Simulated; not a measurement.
Single-point calculation of Ti6H (part 1 of 2)

System: Ti6H (slab, 14 atoms in the cell).
Method: DFT PBE, scalar-relativistic, plane waves, PAW, PAW set soft_1, no spin polarisation.

The structure derives from a Materials Project entry. Figures and captions count atoms from 1; the log counts them from 0 in places.

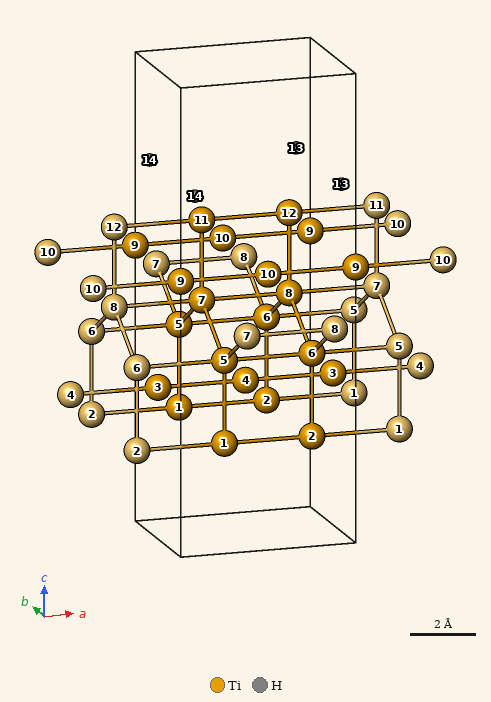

**Figure 1.** The structure (ball-and-stick view of the cell of the calculation, with the vacuum cut short, seen slightly off an axis; neighbours outside the cell are drawn fainter; atoms are numbered from 1 in the order of the input). An atom can appear more than once, as a periodic image.

Input
```yaml
crystal:
  lattice:
    - [5.6639455763, 0.0, 0.0]
    - [0.0, 4.5793473381, 0.0]
    - [0.0, 0.0, 24.5506933039]
  atoms:
    - { symbol: Ti, position: [0.25, 0.0, 0.1629281891] }
    - { symbol: Ti, position: [0.75, 0.0, 0.1629281891] }
    - { symbol: Ti, position: [0.0, 0.5, 0.2167736627] }
    - { symbol: Ti, position: [0.5, 0.5, 0.2167736627] }
    - { symbol: Ti, position: [0.25, 0.0, 0.2706191363] }
    - { symbol: Ti, position: [0.75, 0.0, 0.2706191363] }
    - { symbol: Ti, position: [0.25, 0.5, 0.3256599435] }
    - { symbol: Ti, position: [0.75, 0.5, 0.3256599435] }
    - { symbol: Ti, position: [0.0, 0.0, 0.3779650127] }
    - { symbol: Ti, position: [0.5, 0.0, 0.3779650127] }
    - { symbol: Ti, position: [0.25, 0.5, 0.4297513383] }
    - { symbol: Ti, position: [0.75, 0.5, 0.4297513383] }
    - { symbol: H, position: [-0.081127192, 0.0, 0.487183525] }
    - { symbol: H, position: [0.081127192, 0.0, 0.487183525] }
basis:
  ecutwfc: 420
kpoints:
  mp_grid: { grid: [5, 6, 1] }
hamiltonian:
  xc: pbe
  pseudopotentials: { kind: paw, paw: { folder: soft_1 } }
scf:
  occupations: { method: gaussian, width: 0.1 }
output:
  forces: true
  eigenvalues: true
  write_density: true
  write_potential: true
  elf: true
  volumetric_format: npy
efield:
  axis: 3
  dipole_correction: true
  ramp_width: 0.04
```

Run on 4 threads of Arm Neoverse N1, 98 GiB of memory available, shared host.

Command:
```bash
dft run input.yaml --threads 4 --pin off --max-ram 12288MiB --backend cpu --events-out ev --progress --plain --runs-dir out
```

The program's output
```
Engine: dft, aarch64-unknown-linux-gnu
Pseudopotentials: kind: paw
Pseudopotential: Ti, paw, valence charge 12, recommended cutoff 420 eV (normal), [file]
Pseudopotential: H, paw, valence charge 1, recommended cutoff 420 eV (normal), [file]
Functional definition: PBE
  parameter kappa = 0.804
  parameter beta = 0.06672455060314922
  exchange = pbe_x(kappa = kappa, mu = beta*pi^2/3)
  correlation = pbe_c(beta = beta)
Crystal: 14 atoms, lattice volume = 636.776 Å³
Basis set: ecut = 420 eV, 12455 PW (Γ), exchange–correlation on 80×64×360 points (8 copies of the dense FFT grid, shifted against one another)
Bands: 88, of which v1, the nominal top of the filled ones, is band 73 counted from 1 (72 counted from 0)
Symmetry: 4 space group operations
Space group: Pmm2 (ITA 25), of the structure as read, at distance tolerance 8.6e-5 Å
k-points: 12 of 30
Non-local potential: Ti, projectors of the file, l = 0: 3, l = 1: 2, l = 2: 3, l = 3: 1
Non-local potential: H, projectors of the file, l = 0: 2, l = 1: 1
PAW form: soft (Blöchl's): semilocal exchange-correlation on the pseudo side does not see the compensation charge
PAW one-centre angular grid: Ti, 590 points (default); XC on 64 Gauss nodes
PAW one-centre angular grid: H, 110 points (default); XC on 64 Gauss nodes
Initial density: superposition of atomic densities (neutral atoms: chi_scale 0, normalization atom)
Initial wavefunctions: pseudopotential atomic-orbital guess
Functional: x = pbe(κ = 0.804, μ = 0.2195149727645171), c = pbe(β = 0.06672455060314922)
SCF iter   1: F=—  HF=-30032.758523 eV  |F-HF|=—  |Δ(HF+E_count)|=         —  Δρ=5.46e-2  dr2=1.81e2  ethr=3.10e-3  p=-0.000 e·Å  D=-6.12e-7 V/Å  ΔV_dip=0.00 eV  dr2_dipole=5.19e-1  V_vac-E_F(+/−)=7.94/7.94 eV  ⟨swp⟩=9.9  Hψ=4693  notcnv=0
efield: sawtooth ramp at fractional position 0.8051 (placed from the atoms, in the widest stretch of the axis that holds none; the zero of the levels goes with the place), width 0.0400; the density the first Hamiltonian is built on has a dipole p = -0.000 e·Å; the dipole correction subtracts the counter field D = -6.12e-7 V/Å, which shifts the + side's vacuum level by +0.00 eV against the − side's; the planar-averaged density in the ramp window peaks in size at 1.7e-6 e/Å³
preconditioner: auto → LDOS  [metal: Δε(μ)=0.011 eV  Ē_g=2.747 eV  σ=0.100 eV  W_gap=0.06  n_scr=108 (ndim 8)  ℏωp=10.4 eV  f_vac=0.556  D(μ)=18.71/eV (n_scr^D=132)  β→1.0]
SCF iter   2: F=—  HF=-30026.349504 eV  |F-HF|=—  |Δ(HF+E_count)|=    6.41e0  Δρ=5.39e-2  dr2=1.88e2  ethr=3.10e-3  p=0.001 e·Å  D=3.37e-4 V/Å  ΔV_dip=-0.01 eV  dr2_dipole=5.63e-1  V_vac-E_F(+/−)=0.93/0.94 eV  ⟨swp⟩=12.0  Hψ=6374  notcnv=0  defer=32
SCF iter   3: F=—  HF=-30020.127555 eV  |F-HF|=—  |Δ(HF+E_count)|=    6.22e0  Δρ=1.24e-2  dr2=2.87e0  ethr=3.10e-3  p=0.011 e·Å  D=3.17e-3 V/Å  ΔV_dip=-0.08 eV  dr2_dipole=4.62e-2  V_vac-E_F(+/−)=3.95/4.02 eV  ⟨swp⟩=8.7  Hψ=3617  notcnv=0  defer=39
SCF iter   4: F=—  HF=-30020.057277 eV  |F-HF|=—  |Δ(HF+E_count)|=   7.03e-2  Δρ=4.14e-3  dr2=5.33e-1  ethr=1.96e-3  p=0.025 e·Å  D=7.05e-3 V/Å  ΔV_dip=-0.17 eV  dr2_dipole=1.43e-2  V_vac-E_F(+/−)=3.58/3.75 eV  ⟨swp⟩=4.3  Hψ=1650  notcnv=0  defer=31
SCF iter   5: F=—  HF=-30020.053216 eV  |F-HF|=—  |Δ(HF+E_count)|=   4.06e-3  Δρ=1.85e-3  dr2=4.89e-2  ethr=3.65e-4  p=0.029 e·Å  D=8.29e-3 V/Å  ΔV_dip=-0.20 eV  dr2_dipole=1.37e-3  V_vac-E_F(+/−)=3.26/3.47 eV  ⟨swp⟩=3.2  Hψ=1520  notcnv=0  defer=30
SCF iter   6: F=—  HF=-30020.062153 eV  |F-HF|=—  |Δ(HF+E_count)|=   8.94e-3  Δρ=9.74e-4  dr2=3.96e-2  ethr=3.35e-5  p=0.027 e·Å  D=7.64e-3 V/Å  ΔV_dip=-0.19 eV  dr2_dipole=4.21e-5  V_vac-E_F(+/−)=3.14/3.33 eV  ⟨swp⟩=2.8  Hψ=1556  notcnv=0  defer=28
SCF iter   7: F=—  HF=-30020.061232 eV  |F-HF|=—  |Δ(HF+E_count)|=   9.21e-4  Δρ=2.19e-4  dr2=1.31e-3  ethr=2.71e-5  p=0.030 e·Å  D=8.65e-3 V/Å  ΔV_dip=-0.21 eV  dr2_dipole=6.20e-4  V_vac-E_F(+/−)=3.17/3.38 eV  ⟨swp⟩=1.3  Hψ=1076  notcnv=0  defer=28
SCF iter   8: F=—  HF=-30020.061493 eV  |F-HF|=—  |Δ(HF+E_count)|=   2.61e-4  Δρ=1.86e-4  dr2=1.29e-3  ethr=9.00e-7  p=0.033 e·Å  D=9.44e-3 V/Å  ΔV_dip=-0.23 eV  dr2_dipole=9.23e-5  V_vac-E_F(+/−)=3.17/3.40 eV  ⟨swp⟩=3.2  Hψ=1432  notcnv=0  defer=28
SCF iter   9: F=—  HF=-30020.061494 eV  |F-HF|=—  |Δ(HF+E_count)|=   9.16e-7  Δρ=5.26e-5  dr2=1.01e-4  ethr=8.87e-7  p=0.035 e·Å  D=9.94e-3 V/Å  ΔV_dip=-0.24 eV  dr2_dipole=4.08e-6  V_vac-E_F(+/−)=3.16/3.41 eV  ⟨swp⟩=1.6  Hψ=1037  notcnv=0  defer=28
SCF iter  10: F=—  HF=-30020.061503 eV  |F-HF|=—  |Δ(HF+E_count)|=   8.81e-6  Δρ=2.87e-5  dr2=2.54e-5  ethr=6.92e-8  p=0.035 e·Å  D=1.00e-2 V/Å  ΔV_dip=-0.25 eV  dr2_dipole=4.47e-6  V_vac-E_F(+/−)=3.16/3.41 eV  ⟨swp⟩=2.6  Hψ=1365  notcnv=0  defer=28
SCF iter  11: F=—  HF=-30020.061361 eV  |F-HF|=—  |Δ(HF+E_count)|=   1.42e-4  Δρ=1.79e-5  dr2=7.36e-6  ethr=1.74e-8  p=0.035 e·Å  D=1.00e-2 V/Å  ΔV_dip=-0.25 eV  dr2_dipole=8.11e-9  V_vac-E_F(+/−)=3.16/3.40 eV  ⟨swp⟩=2.1  Hψ=1352  notcnv=0  defer=28
SCF iter  12: F=—  HF=-30020.061361 eV  |F-HF|=—  |Δ(HF+E_count)|=   8.74e-7  Δρ=3.85e-6  dr2=2.88e-7  ethr=5.04e-9  p=0.035 e·Å  D=1.01e-2 V/Å  ΔV_dip=-0.25 eV  dr2_dipole=3.01e-9  V_vac-E_F(+/−)=3.15/3.40 eV  ⟨swp⟩=2.2  Hψ=1187  notcnv=0  defer=28
SCF iter  13: F=-30020.061362 eV  HF=-30020.061362 eV  |F-HF|=7.45e-8  |Δ(HF+E_count)|=   2.33e-7  Δρ=1.48e-6  dr2=1.43e-8  ethr=6.85e-11  p=0.035 e·Å  D=1.01e-2 V/Å  ΔV_dip=-0.25 eV  dr2_dipole=5.33e-11  V_vac-E_F(+/−)=3.15/3.40 eV  ⟨swp⟩=32.2  Hψ=10327  notcnv=0
SCF 1 converged in 13 iterations: F = -30020.061362 eV  dr2 = 1.43e-8
  greatest PAW one-centre occupation: 0.999 electrons in one spin orbital (limit 2), on the Ti atom at site 2 (counted from 0), in its partial waves of l = 0
```

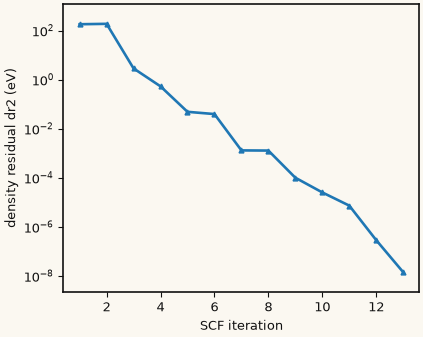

**Figure 2.** Convergence of the self-consistent field: density residual dr2 against the SCF iteration. The residual falls almost steadily, with no more than small rises.

```
WARN: The input density's exchange-correlation potential varies sharply where the density is thin. Do not read a vacuum level from v_tot or v_xc, or from such a field of the output density. On a cell that repeats whose density bears no net charge and no dipole along the vacuum's axis use v_es (v_loc + v_h of the components); under efield.dipole_correction with no amplitude use v_es + v_field, which holds any external_charges[].barrier, or the levels of the report's work_function block, which leave it out; under a non-zero efield.amplitude the vacuum is tilted and has no level; on a cell that repeats and bears such a dipole with no correction it is tilted too, and efield.dipole_correction with no amplitude gives each side of its ramp a level where efield: is served; in a cell that repeats whose density bears a net charge (total_charge, or a fill off its count) it is curved and has none; of a slab under crystal.periodic whose density bears no net charge use v_es, which has a level on each side, short of where the two are joined; of another it falls or rises all the way out and has none; of a slab beside external_charges read slab_vacuum_level instead, which it has where they leave it neutral. The grid or the basis barely resolves most such structure, and the values can differ between equally converged runs; as a rule a tighter scf.convergence.dr2_threshold does not remove it. Where the density itself ripples (under the LDA too) a higher basis.ecutwfc lessens it. The files hold the spikes' plane waves up to the density's cutoff. Files: v_tot and the like, and their columns of v_z.tsv (output.write_potential); v_xc and the like, and their columns of v_comp_z.tsv (output.write_potential_components); where files of the output density stand in their place, no point of their own thin density is over the threshold below, and this is of outcome.potential() and, of a run that writes arrays (npy), the arrays of these names. Measured: with its Gaussian average of σ = 0.25 Å subtracted twice, the exchange-correlation potential is over 0.1 eV at 9 of the grid points where the equally averaged density (valence and model cores) is under 1e-3 e/Å³, and 0.108 eV at the most among them, at an averaged density of 1.8e-8 e/Å³. See output.write_potential in the manual, Limitations
SCF converged after 13 iterations
Free energy (F): -30020.061362 eV
Harris-Foulkes:  -30020.061362 eV  (|F-HF|=7.45e-8)
Internal energy: -30019.958908 eV  (E = F + TS)
E sigma→0 (E₀):  -30020.010135 eV
Entropy (-TS):   -0.102453 eV (-7.318 meV/atom)
Fermi energy:    2.290569 eV
Dipole field:    D = 0.010083 V/Å  (p = 0.035482 e·Å, saw-weighted, corrected)
Work function:   Φ+ = 3.1539 eV   Φ− = 3.4014 eV
Levels:          The Fermi level and band energies are counted from a zero that moves with the ramp; work functions are not
--- Per-component energies (eV) ---
  E_band       = -3485.253365
  E_kinetic    = 3391.894224
  E_local      = -148706.651523  (includes V_loc(G=0)·N_el)
  E_nonlocal   = 732.704949
  E_hartree    = 72471.638882
  E_xc         = -1401.878736
  E_vxc        = -1755.089063  (∫ρ·V_xc dr)
  E_paw        = -12509.667836  (= ΣΔE_a)
  E_vpaw       = -2092.313253  (= ΣTr[D̂ρ^β])
  E_aug_tail   = -0.002732  (compensation charges beyond the density's cutoff)
  E_efield     = 0.000179  (sawtooth field / dipole correction)
  E_vefield    = 0.910083  (∫n·V_field dr)
  E_ewald      = 56002.003685
  E_smearing   = -0.102453  (= −TS)
  E_closure    = -0.000000  (closes the sum)
  Σ components = -30020.061362   (vs F -30020.061362, Δ=0.00e0)
```

Run time: the PBE single point behind this (14 atoms in its input) took 70 s (wall time) on 4 threads of Arm Neoverse N1. The machine was shared with other jobs. The program was a development build.
